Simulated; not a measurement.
The system is GdCuB2, space group Amm2.

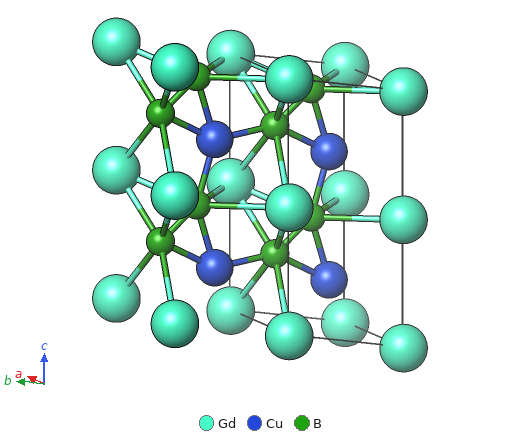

The structure (gadolinium teal, copper blue, boron green). Bonds to atoms that aren't drawn are left out. 1×2×1 cells are drawn. Some periodic images of atoms are drawn too.

It takes space group Amm2 (No. 38, orthorhombic). Conventional cell: a = 3.786 Å, b = 4.999 Å, c = 6.126 Å, α = 90.00°, β = 90.00°, γ = 90.00°. Nearest to Gd lie 8 B at 2.70 to 2.86 Å. Nearest to Cu lie 4 B at 2.04 to 2.09 Å. Nearest to B lie 1 B at 1.58 Å and 2 Cu at 2.04 to 2.09 Å and 4 Gd at 2.70 to 2.86 Å. Relaxed from a cell built as: invented: GdFeC2 (Amm2) with B for C, Cu for Fe. Farther neighbours are not listed.

```
Gd Cu B
1.0
     3.78553    0.00000    0.00000
     0.00000    2.49930    3.06318
     0.00000   -4.99860    6.12637
Gd Cu B
2 2 4
Cartesian
  0.0000 0.0000 6.0715
  0.0000 -2.4993 9.1347
  1.8928 0.0000 2.3701
  1.8928 -2.4993 5.4333
  1.8928 -0.7907 4.3101
  1.8928 -3.2900 7.3733
  1.8928 0.7907 4.3101
  1.8928 -1.7086 7.3733
```

Level of theory: PBE with U = 6 eV on Gd f; plane-wave spin-polarised DFT, collinear, default PAW files, self-consistent single point. Run with cutoff 420 eV, 12×12×6 k-mesh, Fermi-Dirac occupations, smearing width 0.1 eV, search for lower states off, initial order antiferro q=(0,0,1/2) +-, supercell matrix ([1, 0, 0], [0, 1, 0], [0, 0, 2]), start orbitals atoms, starting moments 7 -7 0 0 0 0 0 0 μB. Functional: PBE with U = 6 eV on Gd f. The program's own search for lower states was off in the run that this rests on. The 4f shell is half filled, so it carries no orbital moment to first order.

**Question.** Predict the site moment.

By Hund's rule a half-filled 4f shell holds seven parallel spins, so Gd carries about 7 μB. Opposed moments of equal size cancel, so the cell has no net moment. Symmetry leaves 4 kinds of site among the 8 atoms, and equivalent atoms carry values of equal size. Of the site moment by atom, the largest in size is 7.01 μB, on Gd1.

Site moment by atom:

| atom | site moment (μB) |
| --- | --- |
| Gd1 | 7.01 |
| Gd2 | -7.01 |
| Cu3 | -0.01 |
| Cu4 | 0.01 |
| B5 | 0.00 |
| B6 | 0.00 |
| B7 | 0.00 |
| B8 | 0.00 |

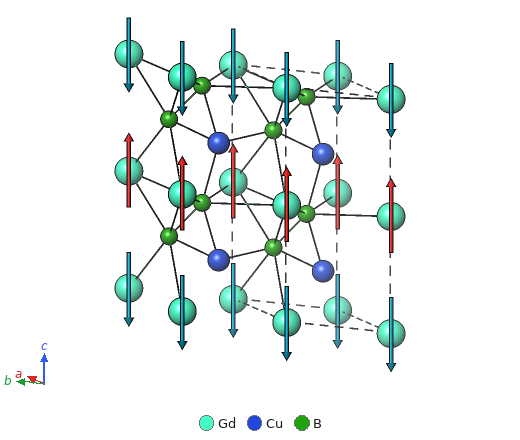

Site moment as arrows, the longest 7.01 μB. Up and down stand for the sign. Arrows give size and sign along the axis of quantisation, drawn up and down the page. The two directions have two colours.

The run (SCF, PBE+U, spin-polarised, GdCuB2, 8 atoms, k-mesh 12×12×6, cutoff 420 eV) took 3.3 min on 2 threads of Arm Neoverse V2, shared host.

[Logs and program files are shortened in this print: banners, set-up blocks, solver, clock and traceback lines can be left out without a mark of their own.]

[Logs are printed without paths, hosts, clocks, repeated set-up lines and the standing remarks that a program may print on its own settings, such as how far it seeks lower states.]

[Hosts, paths, dates, database ids (printed as entryN), source tags and the programs' standing remarks are cut or masked in the printed files.]

[Where a cell is said to come from a database of computed structures, the database is the Materials Project.]
